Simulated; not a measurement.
# YCo2Ge2: one candidate structure, part 2 of 3

Where does YCo2Ge2 go from the start given, structure listed in a database for this formula (I4/mmm, No. 139)?

DFT PBE, scalar-relativistic, plane waves, PAW. The steps go on from the part before.

## Step 3: Full relaxation

input.yaml reads:

```yaml
crystal:
  lattice:
    - [-1.9653851079, 1.9653851079, 5.0255028353]
    - [1.9653851079, -1.9653851079, 5.0255028353]
    - [1.9653851079, 1.9653851079, -5.0255028353]
  atoms:
    - { symbol: "Y", position: [0.0, 0.0, 0.0] }
    - { symbol: Co, position: [0.75, 0.25, 0.5] }
    - { symbol: Co, position: [0.25, 0.75, 0.5] }
    - { symbol: Ge, position: [0.62888054, 0.62888054, 0.0] }
    - { symbol: Ge, position: [0.37111946, 0.37111946, 0.0] }
basis:
  ecutwfc: 420
kpoints:
  mp_grid: { grid: [14, 14, 14] }
hamiltonian:
  xc: pbe
scf:
  occupations: { method: gaussian, width: 0.1 }
output:
  forces: true
  stress: true
  eigenvalues: true
relax:
  adjacent_minimum: "off"
  f_tol: 0.01
  max_steps: 80
  cell: { stress_tol: 0.05 }
```

Launch:

```sh
dft run input.yaml --threads 1 --pin off --max-ram 2560MiB --backend cpu --events-out ev --progress --plain --runs-dir out
```

The program printed:

```text
Warning: RAYON_NUM_THREADS=1 ignored (pool sized by the plan → 1); use --threads N
basis.fft_grid_basis auto: the FFT boxes are laid along the combinations [[1, 0, 1], [0, 1, 1], [0, 0, 1]] of the cell's own vectors, 3.931, 3.931 and 5.743 Å long. The dense box has 27×27×40 points. Along the cell's own vectors, as sized, it would have 40×40×40, 2.19 times as many. Of the 16 symmetry operations that the crystal satisfies within crystal.symmetry.tolerance (time reversal apart; of a slab, those that keep its plane) the dense box along the cell's own vectors carries 16, and the one as laid loses 12 of those. basis.fft_grid_basis: typed keeps the cell's own vectors: state it where this run's energies or levels are differenced outside the engine with another run's, or held beside a run that keeps those vectors.
Engine: dft, aarch64-unknown-linux-gnu
Pseudopotentials: kind: paw
Pseudopotential: Y, paw, valence charge 11, recommended cutoff 420 eV (normal), Y.paw
Pseudopotential: Co, paw, valence charge 17, recommended cutoff 420 eV (normal), Co.paw
Pseudopotential: Ge, paw, valence charge 14, recommended cutoff 420 eV (normal), Ge.paw
Functional definition: PBE
  parameter kappa = 0.804
  parameter beta = 0.06672455060314922
  exchange = pbe_x(kappa = kappa, mu = beta*pi^2/3)
  correlation = pbe_c(beta = beta)
Crystal: 5 atoms, lattice volume = 77.649 Å³
Basis set: ecut = 420 eV, 1533 PW (Γ), FFT grids on a1+a3, a2+a3, a3, exchange–correlation on 54×54×80 points (8 copies of the dense FFT grid, shifted against one another)
Bands: 44, of which v1, the nominal top of the filled ones, is band 37 counted from 1 (36 counted from 0)
Symmetry: 16 space group operations
Space group: I4/mmm (ITA 139), of the structure as read, at distance tolerance 4.3e-5 Å
k-points: 244 of 2744
Non-local potential: Y, projectors of the file, l = 0: 3, l = 1: 2, l = 2: 2, l = 3: 1
Non-local potential: Co, projectors of the file, l = 0: 3, l = 1: 2, l = 2: 3, l = 3: 1
Non-local potential: Ge, projectors of the file, l = 0: 2, l = 1: 2, l = 2: 3, l = 3: 1
PAW form: soft (Blöchl's): semilocal exchange-correlation on the pseudo side does not see the compensation charge
PAW one-centre angular grid: Y, 590 points (default); XC on 64 Gauss nodes
PAW one-centre angular grid: Co, 590 points (default); XC on 64 Gauss nodes
PAW one-centre angular grid: Ge, 590 points (default); XC on 64 Gauss nodes
Initial density: superposition of atomic densities (neutral atoms: chi_scale 0, normalization atom), corrected by the library's trained network
Initial wavefunctions: pseudopotential atomic-orbital guess
Functional: x = pbe(κ = 0.804, μ = 0.2195149727645171), c = pbe(β = 0.06672455060314922)
SCF iter   1: F=—  HF=-22693.984505 eV  |F-HF|=—  |Δ(HF+E_count)|=         —  Δρ=3.61e-3  dr2=8.28e-3  ethr=1.77e-3  ⟨swp⟩=5.9  Hψ=36839  notcnv=0  defer=5
preconditioner: auto → Kerker (q_TF=auto, 2.700 Å⁻¹)  [metal: Δε(μ)=0.002 eV  Ē_g=15.766 eV  σ=0.100 eV  W_gap=0.01  n_scr=32 (ndim 8)  ℏωp=31.3 eV  f_vac=0.000  D(μ)=3.12/eV (n_scr^D=32)]
SCF iter   2: F=—  HF=-22693.984198 eV  |F-HF|=—  |Δ(HF+E_count)|=   3.07e-4  Δρ=1.51e-3  dr2=3.34e-3  ethr=1.13e-5  ⟨swp⟩=2.0  Hψ=14459  notcnv=0  defer=6
SCF iter   3: F=—  HF=-22693.983777 eV  |F-HF|=—  |Δ(HF+E_count)|=   4.21e-4  Δρ=4.85e-4  dr2=6.50e-4  ethr=4.58e-6  ⟨swp⟩=1.1  Hψ=10468  notcnv=0  defer=6
SCF iter   4: F=—  HF=-22693.983637 eV  |F-HF|=—  |Δ(HF+E_count)|=   1.41e-4  Δρ=1.63e-4  dr2=2.86e-5  ethr=8.91e-7  ⟨swp⟩=2.0  Hψ=13469  notcnv=0  defer=6
SCF iter   5: F=—  HF=-22693.983644 eV  |F-HF|=—  |Δ(HF+E_count)|=   7.02e-6  Δρ=7.74e-5  dr2=3.22e-6  ethr=3.92e-8  ⟨swp⟩=2.0  Hψ=16966  notcnv=0  defer=6
SCF iter   6: F=—  HF=-22693.983643 eV  |F-HF|=—  |Δ(HF+E_count)|=   1.09e-6  Δρ=2.49e-5  dr2=3.66e-7  ethr=4.41e-9  ⟨swp⟩=2.0  Hψ=16579  notcnv=0  defer=6
SCF iter   7: F=—  HF=-22693.983643 eV  |F-HF|=—  |Δ(HF+E_count)|=   3.50e-8  Δρ=1.53e-5  dr2=1.44e-7  ethr=1.37e-10  ⟨swp⟩=7.7  Hψ=40715  notcnv=0
SCF iter   8: F=-22693.983643 eV  HF=-22693.983643 eV  |F-HF|=4.63e-9  |Δ(HF+E_count)|=   1.49e-8  Δρ=4.07e-6  dr2=7.42e-9  ethr=1.37e-10  ⟨swp⟩=4.1  Hψ=31173  notcnv=0
SCF 1 converged in 8 iterations: F = -22693.983643 eV  dr2 = 7.42e-9
relax step   1: F+E_penalty+E_count = -22693.98364284 eV  Δ(F+E_penalty+E_count) = +0.000e0 eV  max|allowed force component| = 2.899e-1 eV/Å  Δτ_max = 0.0000 Å  P = +3.407 GPa  Ω = 77.649 Å³  (8 SCF iters, dr2 threshold 1.00e-7 eV, accepted)
Crystal: 5 atoms, lattice volume = 79.289 Å³
Basis set: ecut = 420 eV, 1573 PW (Γ), FFT grids on a1+a3, a2+a3, a3, exchange–correlation on 54×54×80 points (8 copies of the dense FFT grid, shifted against one another)
Initial density: handed on by an earlier stage of this run
Initial wavefunctions: those handed on with the density
iter 1 solved again at ethr=5.98e-6 eV; its pass at ethr=3.10e-3 eV (dr2=4.37e-3 eV) is discarded
SCF iter   1: F=—  HF=-22694.002145 eV  |F-HF|=—  |Δ(HF+E_count)|=         —  Δρ=2.86e-3  dr2=4.65e-3  ethr=5.98e-6  ⟨swp⟩=1.0  Hψ=45916  notcnv=0
preconditioner: auto → Kerker (q_TF=auto, 2.691 Å⁻¹)  [metal: Δε(μ)=0.005 eV  Ē_g=15.704 eV  σ=0.100 eV  W_gap=0.03  n_scr=32 (ndim 8)  ℏωp=30.9 eV  f_vac=0.000  D(μ)=3.26/eV (n_scr^D=32)]
SCF iter   2: F=—  HF=-22694.001628 eV  |F-HF|=—  |Δ(HF+E_count)|=   5.17e-4  Δρ=8.81e-4  dr2=6.14e-4  ethr=5.98e-6  ⟨swp⟩=1.2  Hψ=10791  notcnv=0
SCF iter   3: F=—  HF=-22694.001515 eV  |F-HF|=—  |Δ(HF+E_count)|=   1.13e-4  Δρ=2.78e-4  dr2=1.06e-4  ethr=8.42e-7  ⟨swp⟩=2.1  Hψ=13159  notcnv=0
SCF iter   4: F=—  HF=-22694.001507 eV  |F-HF|=—  |Δ(HF+E_count)|=   8.18e-6  Δρ=1.34e-4  dr2=1.81e-5  ethr=1.45e-7  ⟨swp⟩=2.0  Hψ=17398  notcnv=0
SCF iter   5: F=—  HF=-22694.001503 eV  |F-HF|=—  |Δ(HF+E_count)|=   4.48e-6  Δρ=4.02e-5  dr2=2.28e-6  ethr=2.48e-8  ⟨swp⟩=2.0  Hψ=13214  notcnv=0
SCF iter   6: F=-22694.001502 eV  HF=-22694.001502 eV  |F-HF|=7.27e-8  |Δ(HF+E_count)|=   2.22e-7  Δρ=2.46e-5  dr2=3.32e-7  ethr=6.85e-10  ⟨swp⟩=5.0  Hψ=42033  notcnv=0
SCF 2 converged in 6 iterations: F = -22694.001502 eV  dr2 = 3.32e-7
relax step   2: F+E_penalty+E_count = -22694.00150241 eV  Δ(F+E_penalty+E_count) = -1.786e-2 eV  max|allowed force component| = 1.905e-1 eV/Å  Δτ_max = 0.0015 Å  P = +0.432 GPa  Ω = 79.289 Å³  energy of the carried Pulay correction = -6.596e-4 eV  (6 SCF iters, dr2 threshold 5.00e-7 eV, accepted)
Crystal: 5 atoms, lattice volume = 79.404 Å³
iter 1 solved again at ethr=8.20e-7 eV; its pass at ethr=3.10e-3 eV (dr2=5.98e-4 eV) is discarded
SCF iter   1: F=—  HF=-22694.003534 eV  |F-HF|=—  |Δ(HF+E_count)|=         —  Δρ=8.56e-4  dr2=5.92e-4  ethr=8.20e-7  ⟨swp⟩=2.0  Hψ=44580  notcnv=0
preconditioner: auto → Kerker (q_TF=auto, 2.690 Å⁻¹)  [metal: Δε(μ)=0.003 eV  Ē_g=15.677 eV  σ=0.100 eV  W_gap=0.02  n_scr=32 (ndim 8)  ℏωp=30.9 eV  f_vac=0.000  D(μ)=3.19/eV (n_scr^D=32)]
SCF iter   2: F=—  HF=-22694.003518 eV  |F-HF|=—  |Δ(HF+E_count)|=   1.58e-5  Δρ=4.41e-4  dr2=2.18e-4  ethr=8.11e-7  ⟨swp⟩=1.0  Hψ=10736  notcnv=0
SCF iter   3: F=—  HF=-22694.003502 eV  |F-HF|=—  |Δ(HF+E_count)|=   1.60e-5  Δρ=1.08e-4  dr2=1.84e-5  ethr=2.98e-7  ⟨swp⟩=1.1  Hψ=10757  notcnv=0
SCF iter   4: F=—  HF=-22694.003500 eV  |F-HF|=—  |Δ(HF+E_count)|=   1.90e-6  Δρ=4.70e-5  dr2=1.21e-6  ethr=2.52e-8  ⟨swp⟩=1.2  Hψ=10841  notcnv=0
iter 5 did not close the SCF: its close was put off for the readings that it lacked (scf_convergence_deferred on its scf_iter line)
SCF iter   5: F=-22694.003500 eV  HF=-22694.003500 eV  |F-HF|=4.01e-7  |Δ(HF+E_count)|=   6.71e-8  Δρ=2.21e-5  dr2=2.54e-7  ethr=1.65e-9  ⟨swp⟩=2.0  Hψ=19575  notcnv=0
SCF iter   6: F=-22694.003500 eV  HF=-22694.003500 eV  |F-HF|=2.11e-8  |Δ(HF+E_count)|=   1.20e-7  Δρ=6.75e-6  dr2=3.24e-8  ethr=3.47e-10  ⟨swp⟩=2.1  Hψ=35834  notcnv=0
SCF 3 converged in 6 iterations: F = -22694.003500 eV  dr2 = 3.24e-8
relax step   3: F+E_penalty+E_count = -22694.00350029 eV  Δ(F+E_penalty+E_count) = -1.998e-3 eV  max|allowed force component| = 6.038e-2 eV/Å  Δτ_max = 0.0076 Å  P = +0.046 GPa  Ω = 79.404 Å³  energy of the carried Pulay correction = -7.055e-4 eV  (6 SCF iters, dr2 threshold 5.00e-7 eV, accepted)
Crystal: 5 atoms, lattice volume = 79.380 Å³
iter 1 solved again at ethr=1.42e-7 eV; its pass at ethr=3.10e-3 eV (dr2=1.04e-4 eV) is discarded
SCF iter   1: F=—  HF=-22694.003738 eV  |F-HF|=—  |Δ(HF+E_count)|=         —  Δρ=4.06e-4  dr2=1.07e-4  ethr=1.42e-7  ⟨swp⟩=2.2  Hψ=43765  notcnv=0
preconditioner: auto → Kerker (q_TF=auto, 2.690 Å⁻¹)  [metal: Δε(μ)=0.002 eV  Ē_g=15.677 eV  σ=0.100 eV  W_gap=0.01  n_scr=32 (ndim 8)  ℏωp=30.9 eV  f_vac=0.000  D(μ)=3.20/eV (n_scr^D=32)]
SCF iter   2: F=—  HF=-22694.003751 eV  |F-HF|=—  |Δ(HF+E_count)|=   1.26e-5  Δρ=1.93e-4  dr2=3.07e-5  ethr=1.42e-7  ⟨swp⟩=1.0  Hψ=10736  notcnv=0
SCF iter   3: F=—  HF=-22694.003749 eV  |F-HF|=—  |Δ(HF+E_count)|=   1.96e-6  Δρ=5.50e-5  dr2=3.52e-6  ethr=4.20e-8  ⟨swp⟩=1.0  Hψ=10740  notcnv=0
iter 4 did not close the SCF: its close was put off for the readings that it lacked (scf_convergence_deferred on its scf_iter line)
SCF iter   4: F=-22694.003748 eV  HF=-22694.003748 eV  |F-HF|=1.01e-7  |Δ(HF+E_count)|=   2.66e-7  Δρ=1.84e-5  dr2=1.91e-7  ethr=4.82e-9  ⟨swp⟩=1.2  Hψ=10819  notcnv=0
iter 5 did not close the SCF: its close was put off for the readings that it lacked (scf_convergence_deferred on its scf_iter line)
SCF iter   5: F=-22694.003748 eV  HF=-22694.003748 eV  |F-HF|=8.92e-8  |Δ(HF+E_count)|=   2.50e-9  Δρ=8.81e-6  dr2=3.38e-8  ethr=2.61e-10  ⟨swp⟩=2.0  Hψ=19665  notcnv=0
SCF iter   6: F=-22694.003748 eV  HF=-22694.003748 eV  |F-HF|=2.63e-9  |Δ(HF+E_count)|=   3.60e-8  Δρ=3.61e-6  dr2=6.89e-9  ethr=4.62e-11  ⟨swp⟩=2.0  Hψ=35591  notcnv=0
SCF 4 converged in 6 iterations: F = -22694.003748 eV  dr2 = 6.89e-9
relax step   4: F+E_penalty+E_count = -22694.00374824 eV  Δ(F+E_penalty+E_count) = -2.480e-4 eV  max|allowed force component| = 1.656e-4 eV/Å  Δτ_max = 0.0037 Å  P = -0.001 GPa  Ω = 79.380 Å³  energy of the carried Pulay correction = -6.959e-4 eV  (6 SCF iters, dr2 threshold 2.28e-7 eV, accepted)
Initial wavefunctions: pseudopotential atomic-orbital guess (no wavefunctions were taken with the density)
iter 1 solved again at ethr=1.74e-7 eV; its pass at ethr=3.10e-3 eV (dr2=1.27e-4 eV) is discarded
SCF iter   1: F=—  HF=-22694.003616 eV  |F-HF|=—  |Δ(HF+E_count)|=         —  Δρ=5.36e-4  dr2=5.29e-6  ethr=1.74e-7  ⟨swp⟩=3.1  Hψ=61086  notcnv=0
preconditioner: auto → Kerker (q_TF=auto, 2.690 Å⁻¹)  [metal: Δε(μ)=0.002 eV  Ē_g=15.678 eV  σ=0.100 eV  W_gap=0.01  n_scr=32 (ndim 8)  ℏωp=30.9 eV  f_vac=0.000  D(μ)=3.20/eV (n_scr^D=32)]
SCF iter   2: F=—  HF=-22694.004265 eV  |F-HF|=—  |Δ(HF+E_count)|=   6.50e-4  Δρ=2.76e-4  dr2=2.24e-6  ethr=7.25e-9  ⟨swp⟩=1.3  Hψ=10982  notcnv=0
SCF iter   3: F=—  HF=-22694.004484 eV  |F-HF|=—  |Δ(HF+E_count)|=   2.18e-4  Δρ=1.75e-5  dr2=9.32e-8  ethr=3.06e-9  ⟨swp⟩=1.0  Hψ=10775  notcnv=0
SCF iter   4: F=—  HF=-22694.004484 eV  |F-HF|=—  |Δ(HF+E_count)|=   1.16e-7  Δρ=4.01e-6  dr2=3.68e-9  ethr=1.28e-10  ⟨swp⟩=2.0  Hψ=17468  notcnv=0
SCF iter   5: F=—  HF=-22694.004484 eV  |F-HF|=—  |Δ(HF+E_count)|=   1.02e-8  Δρ=3.07e-6  dr2=1.11e-9  ethr=5.04e-12  ⟨swp⟩=2.0  Hψ=19674  notcnv=0
SCF iter   6: F=—  HF=-22694.004484 eV  |F-HF|=—  |Δ(HF+E_count)|=   2.17e-8  Δρ=1.05e-6  dr2=5.19e-10  ethr=1.52e-12  ⟨swp⟩=2.1  Hψ=17554  notcnv=0
SCF iter   7: F=-22694.004484 eV  HF=-22694.004484 eV  |F-HF|=1.09e-11  |Δ(HF+E_count)|=  9.20e-10  Δρ=1.37e-7  dr2=1.47e-11  ethr=1.00e-12  ⟨swp⟩=3.0  Hψ=39880  notcnv=0
SCF 5 converged in 7 iterations: F = -22694.004484 eV  dr2 = 1.47e-11
relax step   5: F+E_penalty+E_count = -22694.00448375 eV  Δ(F+E_penalty+E_count) = -7.355e-4 eV  max|allowed force component| = 3.577e-4 eV/Å  Δτ_max = 0.0000 Å  P = +0.009 GPa  Ω = 79.380 Å³  stress off target by 1.62e-2 GPa  SCF on the basis re-selected at this cell (its energy is not comparable with the rows above)  (7 SCF iters)
basis re-selected at this cell: Δ(F+E_penalty+E_count) = -7.355e-4 eV, ΔP = +0.011 GPa vs the last step (what re-selecting the basis moved, of the pressure what is left beyond the Pulay correction that the steps carried, after the strain that the cell walked since its last selection, with what the two solves' SCF thresholds leave and, on support functions, any second-order correction that the steps lacked; it is no measure of the basis error at this ecutwfc). This SCF's stress stands 1.62e-2 GPa from its target on what of the cell is left free (relax.cell.stress_tol is 5.00e-2 GPa) and its largest allowed force component is 3.58e-4 eV/Å (relax.f_tol is 1.00e-2 eV/Å): within both
SCF converged after 7 iterations
Free energy (F): -22694.004484 eV
Harris-Foulkes:  -22694.004484 eV  (|F-HF|=1.09e-11)
Internal energy: -22693.988476 eV  (E = F + TS)
E sigma→0 (E₀):  -22693.996480 eV
Entropy (-TS):   -0.016007 eV (-3.201 meV/atom)
Fermi energy:    14.421899 eV
--- Per-component energies (eV) ---
  E_band       = -820.368166
  E_kinetic    = 1442.576902
  E_local      = -12431.599850  (includes V_loc(G=0)·N_el)
  E_nonlocal   = 1802.013873
  E_hartree    = 5388.047758
  E_xc         = -645.735581
  E_vxc        = -743.245377  (∫ρ·V_xc dr)
  E_paw        = -9900.793154  (= ΣΔE_a)
  E_vpaw       = -1666.209783  (= ΣTr[D̂ρ^β])
  E_aug_tail   = 0.000756  (compensation charges beyond the density's cutoff)
  E_ewald      = -8348.499181
  E_smearing   = -0.016007  (= −TS)
  E_closure    = -0.000000  (closes the sum)
  Σ components = -22694.004484   (vs F -22694.004484, Δ=0.00e0)
--- Forces (eV/Å), atoms counted from 1 ---
  atom   1  Y      0.00000000     0.00000000     0.00000000
  atom   2  Co     0.00000000     0.00000000     0.00000000
  atom   3  Co     0.00000000     0.00000000     0.00000000
  atom   4  Ge    -0.00000000    -0.00000000     0.00035765
  atom   5  Ge     0.00000000     0.00000000    -0.00035765
  max |Σ_I F_I| component: 5.20e-18 eV/Å
--- Stress (GPa, compression-positive) ---
        0.016174       0.000000      -0.000000
        0.000000       0.016174      -0.000000
       -0.000000       0.000000      -0.004334
  P = ⅓ Tr σ = 0.0093 GPa (0.093 kbar)
--- Band table (eV; the first three rows and the last of 244) ---
  k-point 0: bands = ["-80.2984", "-80.2905", "-43.6728", "-43.6728", "-43.6263", "-43.6263", "-43.5214", "-43.5117", "-28.1187", "-9.8777", "-9.8337", "-9.8337", "-9.7744", "-9.7744", "-9.7660", "-9.7630", "-9.7509", "-9.7354", "-9.7348", "-8.1111", "-8.1111", "-8.1080", "2.8979", "6.7451", "8.7561", "11.3788", "11.3788", "11.7585", "11.8501", "12.5480", "12.5480", "13.2782", "13.3649", "13.6665", "13.6665", "13.7411", "13.9724", "14.2895", "16.7435", "16.7435", "17.3531", "18.5663", "18.8236", "19.1869"]
  k-point 1: bands = ["-80.2983", "-80.2907", "-43.6730", "-43.6703", "-43.6288", "-43.6261", "-43.5211", "-43.5119", "-28.1180", "-9.8777", "-9.8342", "-9.8333", "-9.7747", "-9.7743", "-9.7657", "-9.7624", "-9.7521", "-9.7359", "-9.7338", "-8.1191", "-8.1166", "-8.1068", "2.9901", "6.7272", "8.8459", "11.2009", "11.3783", "11.7814", "11.9033", "12.2610", "12.6170", "13.2670", "13.3742", "13.5991", "13.6375", "13.6913", "13.9617", "14.4028", "15.9269", "16.9250", "17.7815", "18.6340", "18.7620", "19.3531"]
  k-point 2: bands = ["-80.2977", "-80.2912", "-43.6738", "-43.6632", "-43.6361", "-43.6255", "-43.5204", "-43.5126", "-28.1161", "-9.8776", "-9.8353", "-9.8325", "-9.7757", "-9.7739", "-9.7648", "-9.7607", "-9.7550", "-9.7378", "-9.7310", "-8.1405", "-8.1321", "-8.1030", "3.2514", "6.6869", "9.0760", "10.8048", "11.3831", "11.6149", "11.8586", "12.0027", "12.7457", "13.2469", "13.3615", "13.4760", "13.5616", "13.5637", "13.9481", "14.5530", "15.1228", "17.3880", "18.0300", "18.1507", "18.6265", "19.4766"]
  k-point 243: bands = ["-80.2984", "-80.2904", "-43.6728", "-43.6728", "-43.6263", "-43.6263", "-43.5214", "-43.5117", "-28.1185", "-9.8811", "-9.8397", "-9.8397", "-9.7715", "-9.7678", "-9.7678", "-9.7577", "-9.7434", "-9.7428", "-9.7279", "-8.1258", "-8.1116", "-8.1116", "4.1521", "4.3441", "10.0323", "11.3578", "11.3578", "11.8726", "12.0122", "12.2910", "12.2910", "12.3978", "13.7443", "14.0460", "14.0460", "14.2894", "14.4542", "15.2366", "17.1577", "17.1577", "17.2584", "17.2952", "18.1219", "19.0099"]
--- Relaxed structure (4 steps of the walk, 4 accepted, 1 SCFs on fresh bases) ---
  F+E_penalty+E_count = -22694.00448375 eV   max|allowed force component| = 3.577e-4 eV/Å   (the final SCF, on the basis selected at the relaxed cell)
  cell:  # Å, volume = 79.3802 Å³
    - [-1.9776578054533118, 1.9776578054533118, 5.073990453959813]
    - [1.9776578054533118, -1.9776578054533118, 5.073990453959813]
    - [1.9776578054533118, 1.9776578054533118, -5.073990453959813]
  atoms:
    - { symbol: Y, position: [8.629601518637167e-21, 8.629601518637086e-21, -8.421230217452086e-35] }
    - { symbol: Co, position: [0.75, 0.24999999999999994, 0.49999999999999994] }
    - { symbol: Co, position: [0.24999999999999994, 0.75, 0.49999999999999994] }
    - { symbol: Ge, position: [0.6279064510385202, 0.6279064510385202, 4.594588488670082e-35] }
    - { symbol: Ge, position: [0.3720935489614797, 0.3720935489614797, 3.703773145225463e-35] }
```

Wall time 4.4 min (1 thread of Arm Neoverse V2, shared host); peak memory 0.83 GiB.

Step by step:

| step | E - E(step 1) (eV/cell) | largest force component (eV/Å) | pressure (GPa) | volume (Å³) |
| --- | --- | --- | --- | --- |
| 1 | 0.0000 | 0.2899 | 3.41 | 77.65 |
| 2 | -0.0179 | 0.1905 | 0.43 | 79.29 |
| 3 | -0.0199 | 0.0604 | 0.05 | 79.40 |
| 4 | -0.0201 | 0.0002 | 0.00 | 79.38 |
| 5 | -0.0208 | 0.0004 | 0.01 | 79.38 |

Step 1 is the start. Step 5 repeats the geometry before it on a plane-wave basis chosen anew for that cell, so its energy need not be comparable with the rows above.

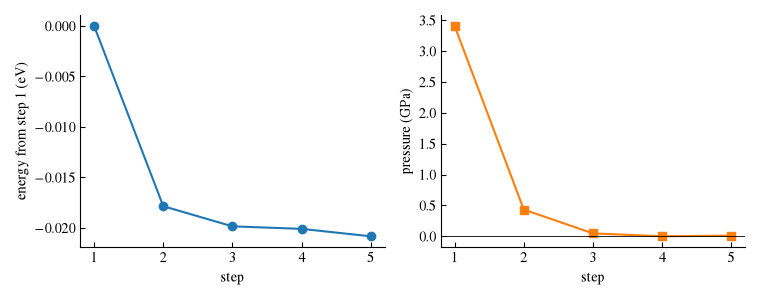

Energy and pressure along the relaxation.

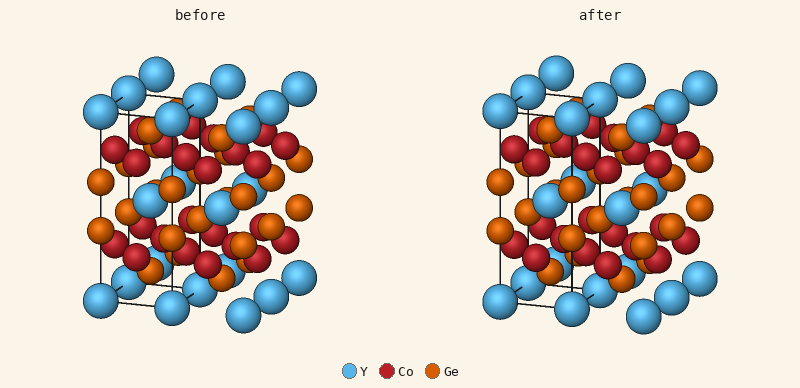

Before and after, at one scale. The change is too small to see at this scale.

Lengths and angles in the start's conventional setting:

|  | before | after | change |
| --- | --- | --- | --- |
| a (Å) | 3.931 | 3.955 | +0.6 % |
| b (Å) | 3.931 | 3.955 | +0.6 % |
| c (Å) | 10.051 | 10.148 | +1.0 % |
| volume (Å³/atom) | 15.53 | 15.88 | +2.2 % |
| shortest distance (Å) | 2.312 | 2.334 | +0.9 % |
| space group (0.01 Å) | I4/mmm | I4/mmm | same |

The run keeps the 16 symmetry operations of the start, so it could not have lowered the symmetry.

(Continued in part 3 of 3.)
